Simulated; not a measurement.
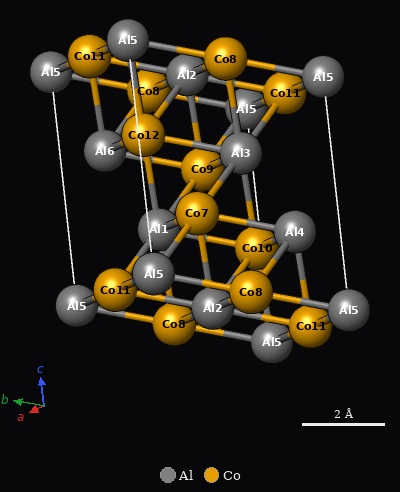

*The input geometry (ball-and-stick view of the cell of the calculation, seen at an oblique angle; atoms are numbered from 1 in the order of the input). An atom can appear more than once, as a periodic image.*

## Geometry relaxation, with input and output: AlCo

- system: AlCo (Pm-3m, 12 atoms in the cell)
- method: DFT PBEsol, scalar-relativistic, plane waves, PAW, no spin polarisation

The structure derives from a Materials Project entry. It belongs to a series of runs on one base structure; here: 0 of 6 Al sites taken by Sc, cell and atoms relaxed. Figures and captions count atoms from 1; the log counts them from 0 in places.

The input
```yaml
crystal:
  lattice:
    - [2.8225855369, -2.8225855369, -2.8225855369]
    - [2.8225855369, -2.8225855369, 2.8225855369]
    - [-2.8225855369, -5.6451710737, 0.0]
  atoms:
    - { symbol: Al, position: [0.6666666667, 0.6666666667, 0.3333333333] }
    - { symbol: Al, position: [0.5, 0.5, 0.0] }
    - { symbol: Al, position: [0.3333333333, 0.3333333333, 0.6666666667] }
    - { symbol: Al, position: [0.1666666667, 0.1666666667, 0.3333333333] }
    - { symbol: Al, position: [0.0, 0.0, 0.0] }
    - { symbol: Al, position: [0.8333333333, 0.8333333333, 0.6666666667] }
    - { symbol: Co, position: [0.1666666667, 0.6666666667, 0.3333333333] }
    - { symbol: Co, position: [0.0, 0.5, 0.0] }
    - { symbol: Co, position: [0.8333333333, 0.3333333333, 0.6666666667] }
    - { symbol: Co, position: [0.6666666667, 0.1666666667, 0.3333333333] }
    - { symbol: Co, position: [0.5, 0.0, 1.0] }
    - { symbol: Co, position: [0.3333333333, 0.8333333333, 0.6666666667] }
basis:
  ecutwfc: 420
kpoints:
  mp_grid: { grid: [8, 8, 6] }
hamiltonian:
  xc: pbesol
scf:
  occupations: { method: gaussian, width: 0.1 }
output:
  forces: true
  stress: true
  eigenvalues: true
relax:
  adjacent_minimum: "off"
  f_tol: 0.015
  max_steps: 60
  cell: { stress_tol: 0.15 }
```

Run on 2 threads of Arm Neoverse V2, 24 GiB of memory available, shared host.

Command:
```bash
dft run input.yaml --threads 2 --pin off --max-ram 5120MiB --backend cpu --events-out ev --progress --plain --runs-dir out
```

Log
```
Engine: dft, aarch64-unknown-linux-gnu
Pseudopotentials: kind: paw
Pseudopotential: Al, paw, valence charge 3, recommended cutoff 420 eV (normal), Al.paw
Pseudopotential: Co, paw, valence charge 17, recommended cutoff 420 eV (normal), Co.paw
Functional definition: PBEsol
  exchange = pbesol_x
  correlation = pbesol_c
Crystal: 12 atoms, lattice volume = 134.925 Å³
Basis set: ecut = 420 eV, 2643 PW (Γ), exchange–correlation on 72×72×90 points (8 copies of the dense FFT grid, shifted against one another)
Bands: 72, of which v1, the nominal top of the filled ones, is band 60 counted from 1 (59 counted from 0)
Symmetry: 24 space group operations
Space group: Pm-3m (ITA 221), of the structure as read, at distance tolerance 5.1e-5 Å
k-points: 114 of 384
Non-local potential: Al, projectors of the file, l = 0: 2, l = 1: 2, l = 2: 1
Non-local potential: Co, projectors of the file, l = 0: 3, l = 1: 2, l = 2: 3, l = 3: 1
PAW form: soft (Blöchl's): semilocal exchange-correlation on the pseudo side does not see the compensation charge
PAW frozen core: Al, regenerated for the run's functional, and the local potential with it (the file was generated under x = pbe(κ = 0.804, μ = 0.2195149727645171), c = pbe(β = 0.06672455060314922))
PAW frozen core: Co, regenerated for the run's functional, and the local potential with it (the file was generated under x = pbe(κ = 0.804, μ = 0.2195149727645171), c = pbe(β = 0.06672455060314922))
PAW one-centre angular grid: Al, 110 points (default); XC on 64 Gauss nodes
PAW one-centre angular grid: Co, 590 points (default); XC on 64 Gauss nodes
Initial density: superposition of atomic densities (neutral atoms: chi_scale 0, normalization atom), corrected by the library's trained network
Initial wavefunctions: pseudopotential atomic-orbital guess
Functional: x = pbesol(κ = 0.804, μ = 0.12345679012345678), c = pbesol(β = 0.046)
SCF iter   1: F=—  HF=-33712.732292 eV  |F-HF|=—  |Δ(HF+E_count)|=         —  Δρ=2.69e-2  dr2=5.98e-1  ethr=1.77e-3  ⟨swp⟩=8.8  Hψ=34245  notcnv=0  defer=27
preconditioner: auto → Kerker (q_TF=auto, 2.676 Å⁻¹)  [metal: Δε(μ)=0.007 eV  Ē_g=5.715 eV  σ=0.100 eV  W_gap=0.04  n_scr=38 (ndim 8)  ℏωp=27.1 eV  f_vac=0.000  D(μ)=4.28/eV (n_scr^D=30)]
SCF iter   2: F=—  HF=-33712.661847 eV  |F-HF|=—  |Δ(HF+E_count)|=   7.04e-2  Δρ=6.84e-3  dr2=4.71e-2  ethr=4.98e-4  ⟨swp⟩=2.0  Hψ=10304  notcnv=0  defer=436
SCF iter   3: F=—  HF=-33712.657414 eV  |F-HF|=—  |Δ(HF+E_count)|=   4.43e-3  Δρ=1.03e-3  dr2=1.45e-3  ethr=3.92e-5  ⟨swp⟩=2.0  Hψ=9489  notcnv=0  defer=436
SCF iter   4: F=—  HF=-33712.657029 eV  |F-HF|=—  |Δ(HF+E_count)|=   3.84e-4  Δρ=2.26e-4  dr2=7.25e-5  ethr=1.21e-6  ⟨swp⟩=2.1  Hψ=11627  notcnv=0  defer=436
SCF iter   5: F=—  HF=-33712.656984 eV  |F-HF|=—  |Δ(HF+E_count)|=   4.55e-5  Δρ=2.68e-4  dr2=4.80e-5  ethr=6.04e-8  ⟨swp⟩=2.0  Hψ=14617  notcnv=0  defer=436
SCF iter   6: F=—  HF=-33712.656974 eV  |F-HF|=—  |Δ(HF+E_count)|=   1.01e-5  Δρ=4.70e-5  dr2=2.67e-6  ethr=4.00e-8  ⟨swp⟩=2.0  Hψ=10898  notcnv=0  defer=436
SCF iter   7: F=—  HF=-33712.656973 eV  |F-HF|=—  |Δ(HF+E_count)|=   5.06e-7  Δρ=1.90e-5  dr2=3.11e-7  ethr=2.22e-9  ⟨swp⟩=1.8  Hψ=8954  notcnv=0  defer=436
SCF iter   8: F=-33712.656973 eV  HF=-33712.656973 eV  |F-HF|=2.64e-9  |Δ(HF+E_count)|=   6.06e-8  Δρ=2.31e-6  dr2=5.46e-9  ethr=8.33e-11  ⟨swp⟩=10.4  Hψ=31707  notcnv=0
SCF 1 converged in 8 iterations: F = -33712.656973 eV  dr2 = 5.46e-9
  greatest PAW one-centre occupation: 1.001 electrons in one spin orbital (limit 2), on the Co atom at site 11 (counted from 0), in its partial waves of l = 1
relax step   1: F+E_penalty+E_count = -33712.65697328 eV  Δ(F+E_penalty+E_count) = +0.000e0 eV  max|allowed force component| = 1.554e-26 eV/Å  Δτ_max = 0.0000 Å  P = -0.011 GPa  Ω = 134.925 Å³  (8 SCF iters, dr2 threshold 1.00e-7 eV, accepted)
Initial density: handed on by an earlier stage of this run
Initial wavefunctions: pseudopotential atomic-orbital guess (no wavefunctions were taken with the density)
iter 1 solved again at ethr=1.76e-6 eV; its pass at ethr=3.10e-3 eV (dr2=2.12e-3 eV) is discarded
SCF iter   1: F=—  HF=-33712.657017 eV  |F-HF|=—  |Δ(HF+E_count)|=         —  Δρ=3.36e-6  dr2=1.43e-8  ethr=1.76e-6  ⟨swp⟩=2.8  Hψ=51083  notcnv=0
eigensolver tolerance schedule: the retry pair's looser diagonalisation over-reported the residual by 147749.63 of it (diagonalisation noise at an unbounded share of the residual, at the tolerance the schedule requests for it); recorded, not acted on — ethr = c·dr2/N_el stays at c = 1.0e-1
preconditioner: auto → Kerker (q_TF=auto, 2.676 Å⁻¹)  [metal: Δε(μ)=0.004 eV  Ē_g=5.720 eV  σ=0.100 eV  W_gap=0.02  n_scr=38 (ndim 8)  ℏωp=27.1 eV  f_vac=0.000  D(μ)=4.52/eV (n_scr^D=34)]
SCF iter   2: F=—  HF=-33712.656973 eV  |F-HF|=—  |Δ(HF+E_count)|=   4.37e-5  Δρ=1.46e-6  dr2=2.16e-9  ethr=1.19e-11  ⟨swp⟩=3.9  Hψ=22539  notcnv=0
iter 3 did not close the SCF: its close was put off for the readings that it lacked (scf_convergence_deferred on its scf_iter line)
SCF iter   3: F=-33712.656973 eV  HF=-33712.656973 eV  |F-HF|=4.73e-10  |Δ(HF+E_count)|=  6.33e-10  Δρ=8.49e-7  dr2=8.16e-10  ethr=1.80e-12  ⟨swp⟩=1.0  Hψ=8208  notcnv=0
iter 4 did not close the SCF: its close was put off for the readings that it lacked (scf_convergence_deferred on its scf_iter line)
SCF iter   4: F=-33712.656973 eV  HF=-33712.656973 eV  |F-HF|=1.09e-10  |Δ(HF+E_count)|=  3.20e-10  Δρ=3.60e-7  dr2=1.33e-10  ethr=1.00e-12  ⟨swp⟩=2.4  Hψ=11915  notcnv=0
iter 5 did not close the SCF: its close was put off for the readings that it lacked (scf_convergence_deferred on its scf_iter line)
SCF iter   5: F=-33712.656973 eV  HF=-33712.656973 eV  |F-HF|=1.46e-11  |Δ(HF+E_count)|=  2.91e-11  Δρ=1.31e-7  dr2=2.80e-11  ethr=1.00e-12  ⟨swp⟩=1.0  Hψ=8208  notcnv=0
iter 6 did not close the SCF: its close was put off for the readings that it lacked (scf_convergence_deferred on its scf_iter line)
SCF iter   6: F=-33712.656973 eV  HF=-33712.656973 eV  |F-HF|=1.46e-11  |Δ(HF+E_count)|=  7.28e-12  Δρ=7.68e-8  dr2=9.16e-12  ethr=1.00e-12  ⟨swp⟩=1.0  Hψ=8208  notcnv=0
SCF iter   7: F=-33712.656973 eV  HF=-33712.656973 eV  |F-HF|=1.46e-11  |Δ(HF+E_count)|=  7.28e-12  Δρ=3.97e-8  dr2=2.50e-12  ethr=1.00e-12  ⟨swp⟩=2.4  Hψ=18234  notcnv=0
SCF 2 converged in 7 iterations: F = -33712.656973 eV  dr2 = 2.50e-12
relax step   2: F+E_penalty+E_count = -33712.65697328 eV  Δ(F+E_penalty+E_count) = -1.128e-9 eV  max|allowed force component| = 2.013e-27 eV/Å  Δτ_max = 0.0000 Å  P = -0.012 GPa  Ω = 134.925 Å³  stress off target by 3.62e-2 GPa  SCF on the basis re-selected at this cell (its energy is not comparable with the rows above)  (7 SCF iters)
```

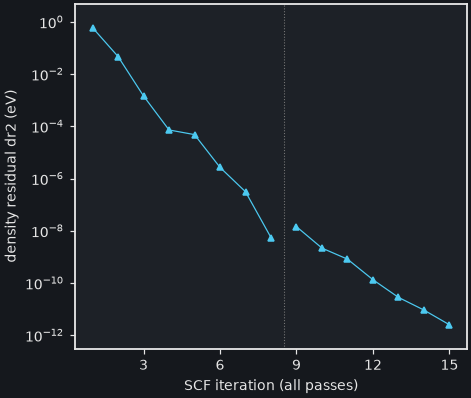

*Convergence of the self-consistent field: density residual dr2 against the SCF iteration. The dotted lines part the SCF passes of the relaxation: geometry steps, rejected trials and re-solves on a re-selected basis.*

The passes take 8 and 7 iterations.

```
basis re-selected at this cell: Δ(F+E_penalty+E_count) = -1.128e-9 eV, ΔP = -0.000 GPa vs the last step (what re-selecting the basis moved, of the pressure what is left beyond the Pulay correction that the steps carried, after the strain that the cell walked since its last selection, with what the two solves' SCF thresholds leave and, on support functions, any second-order correction that the steps lacked; it is no measure of the basis error at this ecutwfc). This SCF's stress stands 3.62e-2 GPa from its target on what of the cell is left free (relax.cell.stress_tol is 1.50e-1 GPa) and its largest allowed force component is 2.01e-27 eV/Å (relax.f_tol is 1.50e-2 eV/Å): within both
SCF converged after 7 iterations
Free energy (F): -33712.656973 eV
Harris-Foulkes:  -33712.656973 eV  (|F-HF|=1.46e-11)
Internal energy: -33712.634354 eV  (E = F + TS)
E sigma→0 (E₀):  -33712.645663 eV
Entropy (-TS):   -0.022620 eV (-1.885 meV/atom)
Fermi energy:    14.852502 eV
--- Per-component energies (eV) ---
  E_band       = -1658.200011
  E_kinetic    = 2909.634028
  E_local      = -21823.877624  (includes V_loc(G=0)·N_el)
  E_nonlocal   = 2810.682392
  E_hartree    = 9422.060619
  E_xc         = -1198.205639
  E_vxc        = -1421.957133  (∫ρ·V_xc dr)
  E_paw        = -11641.903566  (= ΣΔE_a)
  E_vpaw       = -2976.803598  (= ΣTr[D̂ρ^β])
  E_aug_tail   = 0.000512  (compensation charges beyond the density's cutoff)
  E_ewald      = -14192.270424
  E_core_change = 1.245350  (= ΣΔE_core)
  E_smearing   = -0.022620  (= −TS)
  E_closure    = 0.000000  (closes the sum)
  Σ components = -33712.656973   (vs F -33712.656973, Δ=0.00e0)
--- Forces (eV/Å), atoms counted from 1 ---
  atom   1  Al    -0.00000000     0.00000000     0.00000000
  atom   2  Al    -0.00000000     0.00000000    -0.00000000
  atom   3  Al    -0.00000000    -0.00000000     0.00000000
  atom   4  Al    -0.00000000     0.00000000    -0.00000000
  atom   5  Al    -0.00000000     0.00000000     0.00000000
  atom   6  Al     0.00000000     0.00000000     0.00000000
  atom   7  Co     0.00000000     0.00000000     0.00000000
  atom   8  Co     0.00000000     0.00000000     0.00000000
  atom   9  Co    -0.00000000     0.00000000    -0.00000000
  atom  10  Co     0.00000000    -0.00000000    -0.00000000
  atom  11  Co     0.00000000     0.00000000    -0.00000000
  atom  12  Co     0.00000000     0.00000000    -0.00000000
  max |Σ_I F_I| component: 3.56e-27 eV/Å
--- Stress (GPa, compression-positive) ---
       -0.021263      -0.025281       0.000000
       -0.025281       0.006584       0.000000
        0.000000       0.000000      -0.019954
  P = ⅓ Tr σ = -0.0115 GPa (-0.115 kbar)
--- Band table (eV; the first three rows and the last of 114) ---
  k-point 0: bands = ["-79.6190", "-79.6136", "-79.6136", "-79.6118", "-79.6118", "-79.6118", "-43.0938", "-43.0938", "-43.0937", "-43.0931", "-43.0836", "-43.0836", "-43.0814", "-43.0814", "-43.0802", "-43.0802", "-43.0545", "-43.0545", "-43.0503", "-43.0501", "-43.0487", "-43.0443", "-43.0443", "-43.0417", "3.5670", "7.4955", "7.4955", "9.2657", "9.2657", "9.4718", "10.3888", "10.3888", "11.1075", "11.1075", "11.6329", "11.7256", "11.7259", "11.8761", "11.8761", "11.9330", "11.9330", "12.1042", "12.1049", "12.7184", "12.7184", "12.8636", "12.8636", "13.3012", "13.3012", "13.3973", "13.3973", "13.4782", "13.4782", "13.4851", "13.4851", "13.9989", "13.9989", "14.0070", "14.0077", "14.0081", "14.5990", "15.0149", "15.0149", "15.5245", "15.5245", "17.3244", "18.0729", "18.0729", "18.5454", "19.2013", "19.2013", "19.7159"]
  k-point 1: bands = ["-79.6188", "-79.6147", "-79.6126", "-79.6118", "-79.6118", "-79.6118", "-43.0939", "-43.0938", "-43.0937", "-43.0916", "-43.0892", "-43.0872", "-43.0871", "-43.0767", "-43.0743", "-43.0719", "-43.0628", "-43.0517", "-43.0501", "-43.0499", "-43.0477", "-43.0456", "-43.0432", "-43.0432", "3.6866", "6.3958", "8.5807", "9.2096", "9.3553", "9.4380", "10.1811", "10.7805", "10.8818", "11.2850", "11.4800", "11.7291", "11.7485", "11.8416", "11.8594", "11.9490", "12.0128", "12.0485", "12.2814", "12.4932", "12.7628", "12.9301", "12.9491", "13.3021", "13.3411", "13.3842", "13.4351", "13.4368", "13.4830", "13.5619", "13.5936", "13.7238", "13.9388", "13.9683", "13.9868", "14.1571", "14.6590", "14.8370", "15.0242", "15.1013", "16.1924", "17.5063", "17.9093", "18.1158", "18.2597", "18.6645", "19.0418", "19.9141"]
  k-point 2: bands = ["-79.6181", "-79.6159", "-79.6120", "-79.6118", "-79.6118", "-79.6118", "-43.0939", "-43.0938", "-43.0937", "-43.0927", "-43.0916", "-43.0910", "-43.0871", "-43.0719", "-43.0691", "-43.0667", "-43.0628", "-43.0558", "-43.0538", "-43.0492", "-43.0477", "-43.0469", "-43.0432", "-43.0425", "4.0427", "5.4204", "9.2095", "9.2997", "9.3552", "9.4382", "10.1811", "10.7805", "11.1184", "11.2851", "11.7402", "11.7630", "11.8020", "11.8035", "11.8416", "11.9491", "12.0483", "12.0785", "12.2814", "12.4932", "12.4946", "12.9491", "13.1014", "13.3021", "13.3103", "13.3229", "13.4349", "13.4368", "13.5618", "13.5975", "13.7164", "13.7239", "13.7324", "13.8661", "13.9257", "14.1571", "14.6589", "14.7084", "14.8371", "15.1013", "17.0185", "17.5063", "17.5973", "18.1158", "18.5679", "18.6647", "18.8139", "19.0416"]
  k-point 113: bands = ["-79.6153", "-79.6153", "-79.6152", "-79.6135", "-79.6135", "-79.6083", "-43.0984", "-43.0964", "-43.0964", "-43.0895", "-43.0893", "-43.0879", "-43.0850", "-43.0850", "-43.0586", "-43.0586", "-43.0575", "-43.0575", "-43.0557", "-43.0557", "-43.0463", "-43.0463", "-43.0463", "-43.0457", "6.1372", "6.1372", "7.9684", "8.0478", "8.5536", "8.5536", "9.0770", "9.0770", "10.7793", "10.7794", "10.7794", "10.7795", "10.7800", "12.1873", "12.1873", "12.3435", "12.4368", "12.4368", "12.6269", "12.6269", "13.0480", "13.0480", "13.0877", "13.0877", "13.3337", "13.3337", "13.5483", "13.5483", "13.6308", "13.6308", "13.8640", "13.8640", "14.1273", "14.6379", "14.6384", "15.0384", "15.0472", "15.0472", "15.6982", "15.6982", "17.1846", "17.1849", "17.1853", "19.2540", "20.0901", "20.0901", "20.3923", "20.3925"]
--- Relaxed structure (1 steps of the walk, 1 accepted, 1 SCFs on fresh bases) ---
  F+E_penalty+E_count = -33712.65697328 eV   max|allowed force component| = 2.013e-27 eV/Å   (the final SCF, on the basis selected at the relaxed cell)
  cell:  # Å, volume = 134.9250 Å³
    - [2.8225855369, -2.8225855369, -2.8225855369]
    - [2.8225855369, -2.8225855369, 2.8225855369]
    - [-2.8225855369, -5.6451710737, 0.0]
  atoms:
    - { symbol: Al, position: [0.6666666666666666, 0.6666666666666666, 0.3333333333333333] }
    - { symbol: Al, position: [0.5, 0.5, 0.0] }
    - { symbol: Al, position: [0.3333333333333333, 0.3333333333333333, 0.6666666666666666] }
    - { symbol: Al, position: [0.16666666666666663, 0.16666666666666663, 0.33333333333333326] }
    - { symbol: Al, position: [0.0, 0.0, 0.0] }
    - { symbol: Al, position: [0.8333333333333333, 0.8333333333333333, 0.6666666666666666] }
    - { symbol: Co, position: [0.16666666666666666, 0.6666666666666666, 0.3333333333333333] }
    - { symbol: Co, position: [2.7755575615628914e-17, 0.5, 0.0] }
    - { symbol: Co, position: [0.8333333333333331, 0.33333333333333337, 0.6666666666666666] }
    - { symbol: Co, position: [0.6666666666666666, 0.16666666666666666, 0.3333333333333333] }
    - { symbol: Co, position: [0.5, 2.7755575615628914e-17, 1.0] }
    - { symbol: Co, position: [0.33333333333333337, 0.8333333333333331, 0.6666666666666666] }
```

Trajectory as extended XYZ (Å, eV, eV/Å), 2 frames, from step=1 to step=2
```
12
Lattice="2.8226 -2.8226 -2.8226 2.8226 -2.8226 2.8226 -2.8226 -5.6452 0.0000" Properties=species:S:1:pos:R:3:forces:R:3 step=1 energy=-33712.65697 pressure_GPa=-0.01
Al    2.8226   -5.6452    0.0000    0.0000   0.0000   0.0000
Al    2.8226   -2.8226    0.0000    0.0000   0.0000   0.0000
Al    0.0000   -5.6452    0.0000    0.0000   0.0000   0.0000
Al    0.0000   -2.8226    0.0000    0.0000   0.0000   0.0000
Al    0.0000    0.0000    0.0000    0.0000   0.0000   0.0000
Al    2.8226   -8.4678    0.0000    0.0000   0.0000   0.0000
Co    1.4113   -4.2339    1.4113    0.0000   0.0000   0.0000
Co    1.4113   -1.4113    1.4113    0.0000   0.0000   0.0000
Co    1.4113   -7.0565   -1.4113    0.0000   0.0000   0.0000
Co    1.4113   -4.2339   -1.4113    0.0000   0.0000   0.0000
Co   -1.4113   -7.0565   -1.4113    0.0000   0.0000   0.0000
Co    1.4113   -7.0565    1.4113    0.0000   0.0000   0.0000
12
Lattice="2.8226 -2.8226 -2.8226 2.8226 -2.8226 2.8226 -2.8226 -5.6452 0.0000" Properties=species:S:1:pos:R:3:forces:R:3 step=2 energy=-33712.65697 pressure_GPa=-0.01
Al    2.8226   -5.6452    0.0000    0.0000   0.0000   0.0000
Al    2.8226   -2.8226    0.0000    0.0000   0.0000   0.0000
Al    0.0000   -5.6452    0.0000    0.0000   0.0000   0.0000
Al    0.0000   -2.8226    0.0000    0.0000   0.0000   0.0000
Al    0.0000    0.0000    0.0000    0.0000   0.0000   0.0000
Al    2.8226   -8.4678    0.0000    0.0000   0.0000   0.0000
Co    1.4113   -4.2339    1.4113    0.0000   0.0000   0.0000
Co    1.4113   -1.4113    1.4113    0.0000   0.0000   0.0000
Co    1.4113   -7.0565   -1.4113    0.0000   0.0000   0.0000
Co    1.4113   -4.2339   -1.4113    0.0000   0.0000   0.0000
Co   -1.4113   -7.0565   -1.4113    0.0000   0.0000   0.0000
Co    1.4113   -7.0565    1.4113    0.0000   0.0000   0.0000
```

Key numbers

```json
{"quantity": "outcome", "value": "converged"}
{"quantity": "space group (tolerance 0.01 Å)", "value": "Pm-3m (221)"}
{"quantity": "electrons treated", "value": "120"}
{"quantity": "free energy", "value": "−33712.6570 eV"}
{"quantity": "Fermi energy", "value": "14.853 eV"}
{"quantity": "gap on the k-point mesh", "value": "none (metallic)"}
{"quantity": "pressure", "value": "−0.01 GPa"}
{"quantity": "final volume", "value": "134.93 Å³"}
{"quantity": "largest force (length of the vector) at the end", "value": "under 0.001 eV/Å"}
{"quantity": "final cell", "value": "a = 4.889 Å, b = 4.889 Å, c = 6.311 Å, α = 75.04°, β = 75.04°, γ = 70.53°"}
{"quantity": "wall time", "value": "71 s (CPU time 2.4 min)"}
{"quantity": "peak memory", "value": "0.99 GiB"}
```

Notes

The run has no spin polarisation, so a magnetic state may lie lower.
